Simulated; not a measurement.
**AlBH₂ (triplet): correlated methods under varied settings at scale of all distances = 1.311**

Aim: run AlBH₂ (triplet) at one geometry under a spread of methods and options, and see what each costs and gives.

Program: an electronic-structure code, Gaussian basis. Level of theory: the settings change from run to run. These are calculated values, not measurements.

11 further runs of the same task are left out: 9 that didn't finish, 2 set aside as unsound or not needed.

## 1. The system

The geometry derives from a PBE0/def2-TZVP stationary point (not a proven minimum). All distances are scaled together.

4 atoms, charge 0, spin multiplicity 3.

Atoms are counted from 1 here; the program's logs count them from 0.

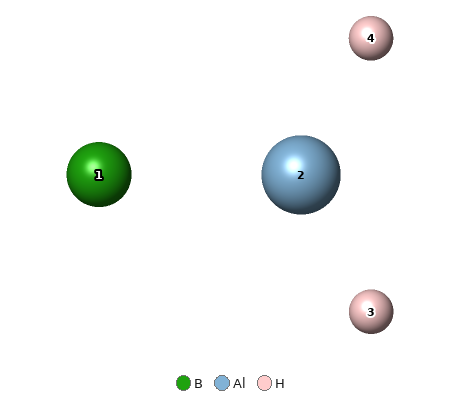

The structure; boron green, aluminium light blue, hydrogen pink; atoms are numbered from 1 in the order of the file.

## 2. CASSCF(2,10)/cc-pVDZ

Contents of in.yaml:

```yaml
crystal:
  periodic: [false, false, false]
  atoms:
    - {symbol: B, position_ang: [0.000000, 0.000000, 2.033517]}
    - {symbol: Al, position_ang: [0.000000, 0.000000, -0.692482]}
    - {symbol: H, position_ang: [0.000000, -1.850250, -1.637066]}
    - {symbol: H, position_ang: [0.000000, 1.850250, -1.637066]}
basis:
  gaussian: {orbitals: cc-pVDZ}
magnetization: {spin_polarized: false, initial_magnetization: 2}
hamiltonian: {pseudopotentials: {relativity: none}}
correlation: {active_space: {window: {electrons: 2, orbitals: 10}}}
scf: {lower_state_search: light}
output: {forces: true}
```

The run is started by

```sh
$ dft run in.yaml --threads 1 --pin off --events-out ev --progress --plain --max-ram 2393MiB
```

Log:

```text
Functional definition: HF
  name "HF"
  cite "Fock, Z. Phys. 61, 126 (1930) doi:10.1007/BF01340294"
  parent pbe
  exchange = exact_x
  correlation = 0
399 factors; integrals over basis functions are off by at most 1.1e-3 eV
mean field evaluation 1: about -7276.9969 eV, gradient 8.9e0 eV
mean field evaluation 2: about -7277.0075 eV, gradient 9.0e0 eV
mean field evaluation 4: about -7278.8598 eV, gradient 2.7e0 eV
mean field evaluation 8: about -7279.1077 eV, gradient 6.1e-1 eV
mean field evaluation 16: about -7279.1531 eV, gradient 2.3e-3 eV
mean field evaluation 32: about -7279.0162 eV, gradient 2.5e-6 eV
mean field evaluation 64: about -7279.1132 eV, gradient 6.8e-1 eV
mean field evaluation 96: about -7279.1303 eV, gradient 3.8e-1 eV
mean field evaluation 128: about -7279.0162 eV, gradient 2.5e-6 eV
mean field -7279.15313516 eV, -267.5039437301 hartree, gradient 3.1e-6 eV, S^2 2.000000; 10 other end points of the search recorded, 0 dependent functions left out
reference -7279.15313516 eV, -267.5039437301 hartree; 11, 9 occupied and 31, 33 virtual orbitals, 399 factors
state -7279.40072893 eV, -267.5130426333 hartree
the calculation of the forces begins
Total energy: -7279.40072893 eV, -267.5130426333 hartree
Atom 0 at     0.000000     0.000000     2.033517 Å, force     0.000000     0.000000    -2.047490 eV/Å
Atom 1 at     0.000000     0.000000    -0.692482 Å, force    -0.000000     0.000000    -0.608750 eV/Å
Atom 2 at     0.000000    -1.850250    -1.637066 Å, force    -0.000000     2.734645     1.328120 eV/Å
Atom 3 at     0.000000     1.850250    -1.637066 Å, force    -0.000000    -2.734645     1.328120 eV/Å
Dipole moment:     0.000000    -0.000000    -0.073399 e Å
```

Run time: 3.7 s. Hardware: 1 thread of Intel Xeon Platinum 8488C, shared host.

From the report: 100 determinants; active occupations 0.98, 0.98, 0.01, 0.01, 0.00, 0.00, 0.00, 0.00, 0.00, 0.00.

## 3. BCCD(T) on UHF/6-31G

Contents of in.yaml:

```yaml
crystal:
  periodic: [false, false, false]
  atoms:
    - {symbol: B, position_ang: [0.000000, 0.000000, 2.033517]}
    - {symbol: Al, position_ang: [0.000000, 0.000000, -0.692482]}
    - {symbol: H, position_ang: [0.000000, -1.850250, -1.637066]}
    - {symbol: H, position_ang: [0.000000, 1.850250, -1.637066]}
basis:
  gaussian: {orbitals: 6-31G, point_charges: [{charge: -1.00, position_ang: [2.877, 0.490, -0.868]}]}
magnetization: {spin_polarized: true, initial_magnetization: 2}
correlation: {method: bccd_t, electrons: outside_noble_gas}
scf: {lower_state_search: off}
```

Same command.

Log, cut to the lines that bear on the results:

```text
Functional definition: HF
  name "HF"
  cite "Fock, Z. Phys. 61, 126 (1930) doi:10.1007/BF01340294"
  parent pbe
[...]
328 factors; integrals over basis functions are off by at most 1.1e-4 eV
[...]
mean field -7279.46189711 eV, -267.5152905224 hartree, gradient 2.0e-6 eV, S^2 2.105557; 0 other end points of the search recorded, 0 dependent functions left out
6 core orbitals not correlated: weight in the atoms' cores, before any rotation towards them, 1.000 or more for the frozen orbitals, at most 0.000 for the correlated occupied ones
reference -7279.46189711 eV, -267.5152905224 hartree; 5, 3 occupied and 15, 17 virtual orbitals, 328 factors
second order -1.66171888 eV of doubles, -0.00000000 eV of singles
cycle   1  -2.24281556 eV  change   -5.8e-1 eV  update   9.3e-2
[...]
cycle  32  -2.76642084 eV  change    2.7e-6 eV  update   6.1e-6
perturbative correction -0.08467020 eV, -0.0031115724 hartree
Total energy: -7282.31298816 eV, -267.6200661857 hartree
Checks for a lower state left out: stability, starts, cluster_reference, orbital_swaps, neighbouring_geometries, increment
```

It took 0.39 s on 1 thread of Intel Xeon Platinum 8488C, shared host.

From the report: ⟨S²⟩ of the determinant 2.106 (pure triplet: 2.00); correlation -2.8511 eV; largest double amplitude 0.08.

## 4. CCSD(T) on ROHF/def2-SVP

Contents of in.yaml:

```yaml
crystal:
  periodic: [false, false, false]
  atoms:
    - {symbol: B, position_ang: [0.000000, 0.000000, 2.033517]}
    - {symbol: Al, position_ang: [0.000000, 0.000000, -0.692482]}
    - {symbol: H, position_ang: [0.000000, -1.850250, -1.637066]}
    - {symbol: H, position_ang: [0.000000, 1.850250, -1.637066]}
basis:
  gaussian: {orbitals: def2-SVP}
magnetization: {spin_polarized: false, initial_magnetization: 2}
hamiltonian: {pseudopotentials: {relativity: none}}
correlation: {method: ccsd_t, electrons: outside_noble_gas}
```

Same command.

Log, cut to the lines that bear on the results:

```text
Functional definition: HF
  name "HF"
  cite "Fock, Z. Phys. 61, 126 (1930) doi:10.1007/BF01340294"
  parent pbe
[...]
404 factors; integrals over basis functions are off by at most 1.1e-3 eV
[...]
mean field -7276.23286937 eV, -267.3966259417 hartree, gradient 2.6e-6 eV, S^2 2.000000; 15 other end points of the search recorded, 0 dependent functions left out
[...]
determinant -7276.23286937 eV, -267.3966259417 hartree, with singles and doubles -7280.29522291 eV, -267.5459146805 hartree
determinant -7276.10515164 eV, -267.3919324015 hartree, with singles and doubles -7280.10683732 eV, -267.5389916377 hartree
determinant -7274.27932843 eV, -267.3248346361 hartree, with singles and doubles -7278.52975790 eV, -267.4810350381 hartree
determinant -7274.00203446 eV, -267.3146442708 hartree, with singles and doubles -7278.48219107 eV, -267.4792869893 hartree
determinant -7273.47728553 eV, -267.2953601032 hartree, with singles and doubles -7278.06788858 eV, -267.4640616536 hartree
determinant -7273.19136151 eV, -267.2848525895 hartree, with singles and doubles -7277.63705512 eV, -267.4482288162 hartree
determinant -7276.23286937 eV, -267.3966259417 hartree, with singles and doubles -7280.29601709 eV, -267.5459438660 hartree
determinant -7276.10515164 eV, -267.3919324015 hartree, with singles and doubles -7280.10796507 eV, -267.5390330821 hartree
6 core orbitals not correlated: weight in the atoms' cores, before any rotation towards them, 1.000 or more for the frozen orbitals, at most 0.000 for the correlated occupied ones
reference -7276.23286937 eV, -267.3966259417 hartree; 5, 3 occupied and 31, 33 virtual orbitals, 404 factors
second order -2.85812604 eV of doubles, -0.07401838 eV of singles
cycle   1  -4.06314879 eV  change   -1.1e-6 eV  update   2.5e-6
perturbative correction -0.15466244 eV, -0.0056837397 hartree
Total energy: -7280.45068060 eV, -267.5516276452 hartree
```

Wall time 3.9 s (1 thread of Intel Xeon Platinum 8488C, shared host).

From the report: correlation -4.2178 eV; T1 0.054; largest double amplitude 0.10.

## 5. CCSD(T) on UHF/6-31G

in.yaml, as its differences from that of step 4:

```diff
@@ -8,5 +8,6 @@
 basis:
-  gaussian: {orbitals: def2-SVP}
-magnetization: {spin_polarized: false, initial_magnetization: 2}
-hamiltonian: {pseudopotentials: {relativity: none}}
+  gaussian: {orbitals: 6-31G}
+magnetization: {spin_polarized: true, initial_magnetization: 2}
 correlation: {method: ccsd_t, electrons: outside_noble_gas}
+scf: {lower_state_search: off}
+output: {forces: true}
```

Launched as before.

Log, cut to the lines that bear on the results:

```text
Functional definition: HF
  name "HF"
  cite "Fock, Z. Phys. 61, 126 (1930) doi:10.1007/BF01340294"
  parent pbe
[...]
328 factors; integrals over basis functions are off by at most 1.1e-4 eV
[...]
mean field -7278.29915674 eV, -267.4725606018 hartree, gradient 2.0e-6 eV, S^2 2.121213; 0 other end points of the search recorded, 0 dependent functions left out
6 core orbitals not correlated: weight in the atoms' cores, before any rotation towards them, 1.000 or more for the frozen orbitals, at most 0.000 for the correlated occupied ones
reference -7278.29915674 eV, -267.4725606018 hartree; 5, 3 occupied and 15, 17 virtual orbitals, 328 factors
second order -1.70445472 eV of doubles, -0.00000000 eV of singles
cycle   1  -2.28106691 eV  change   -5.8e-1 eV  update   9.9e-2
[...]
cycle  22  -2.90731210 eV  change    6.0e-8 eV  update   4.8e-8
perturbative correction -0.09194751 eV, -0.0033790086 hartree
[...]
Total energy: -7281.29841635 eV, -267.5827813594 hartree
Atom 0 at     0.000000     0.000000     2.033517 Å, force     0.000000     0.000000    -1.545498 eV/Å
Atom 1 at     0.000000     0.000000    -0.692482 Å, force    -0.000000     0.000000    -0.305553 eV/Å
Atom 2 at     0.000000    -1.850250    -1.637066 Å, force     0.000000     1.895523     0.925526 eV/Å
Atom 3 at     0.000000     1.850250    -1.637066 Å, force    -0.000000    -1.895523     0.925526 eV/Å
Dipole moment:    -0.000000    -0.000000     0.086026 e Å
Checks for a lower state left out: starts, cluster_reference, orbital_swaps, neighbouring_geometries, increment
```

Run time: 0.63 s. Hardware: 1 thread of Intel Xeon Platinum 8488C, shared host.

From the report: ⟨S²⟩ of the determinant 2.121 (pure triplet: 2.00); correlation -2.9993 eV; T1 0.055; largest double amplitude 0.10.

## 6. BCCD(T) on UHF/6-31G

in.yaml, as its differences from that of step 5:

```diff
@@ -8,6 +8,5 @@
 basis:
-  gaussian: {orbitals: 6-31G}
+  gaussian: {orbitals: 6-31G, fitting: {mean_field: def2-universal-jkfit}, point_charges: [{charge: -0.50, position_ang: [4.123, -0.697, -0.935]}]}
 magnetization: {spin_polarized: true, initial_magnetization: 2}
-correlation: {method: ccsd_t, electrons: outside_noble_gas}
-scf: {lower_state_search: off}
+correlation: {method: bccd_t, electrons: all}
 output: {forces: true}
```

Launched as before.

Log, cut to the lines that bear on the results:

```text
Functional definition: HF
  name "HF"
  cite "Fock, Z. Phys. 61, 126 (1930) doi:10.1007/BF01340294"
  parent pbe
[...]
239 factors; integrals over basis functions are off by at most 1.3e-1 eV
[...]
mean field -7278.45449725 eV, -267.4782692601 hartree, gradient 1.8e-7 eV, S^2 2.114856; 14 other end points of the search recorded, 0 dependent functions left out
determinant -7278.45449725 eV, -267.4782692601 hartree, with singles and doubles -7281.44395558 eV, -267.5881298276 hartree
determinant -7278.37816781 eV, -267.4754642049 hartree, with singles and doubles -7281.28447942 eV, -267.5822691867 hartree
determinant -7276.82741620 eV, -267.4184751346 hartree, with singles and doubles -7279.74412515 eV, -267.5256622116 hartree
determinant -7276.67059387 eV, -267.4127120202 hartree, with singles and doubles -7279.40418559 eV, -267.5131696631 hartree
[...]
determinant -7278.37816781 eV, -267.4754642049 hartree, with singles and doubles -7281.28394568 eV, -267.5822495723 hartree
reference -7278.45449725 eV, -267.4782692601 hartree; 11, 9 occupied and 15, 17 virtual orbitals, 239 factors
second order -1.81840290 eV of doubles, -0.00000000 eV of singles
cycle   1  -2.99690203 eV  change   -8.0e-3 eV  update   1.7e-2
[...]
cycle   7  -2.97972978 eV  change   -2.5e-9 eV  update   3.5e-8
perturbative correction -0.10622119 eV, -0.0039035566 hartree
[...]
Total energy: -7281.54044821 eV, -267.5916758664 hartree
Atom 0 at     0.000000     0.000000     2.033517 Å, force    -0.045318     0.009345    -1.516615 eV/Å
Atom 1 at     0.000000     0.000000    -0.692482 Å, force     0.260692    -0.060728    -0.317944 eV/Å
Atom 2 at     0.000000    -1.850250    -1.637066 Å, force    -0.073295     1.887523     0.916028 eV/Å
Atom 3 at     0.000000     1.850250    -1.637066 Å, force    -0.048957    -1.862804     0.915008 eV/Å
Dipole moment:     0.114458    -0.029299     0.005858 e Å
```

Run time: 6 s. Hardware: 1 thread of Intel Xeon Platinum 8488C, shared host.

From the report: ⟨S²⟩ of the determinant 2.115 (pure triplet: 2.00); correlation -3.0860 eV; largest double amplitude 0.10.

[end of part 1 of 2]
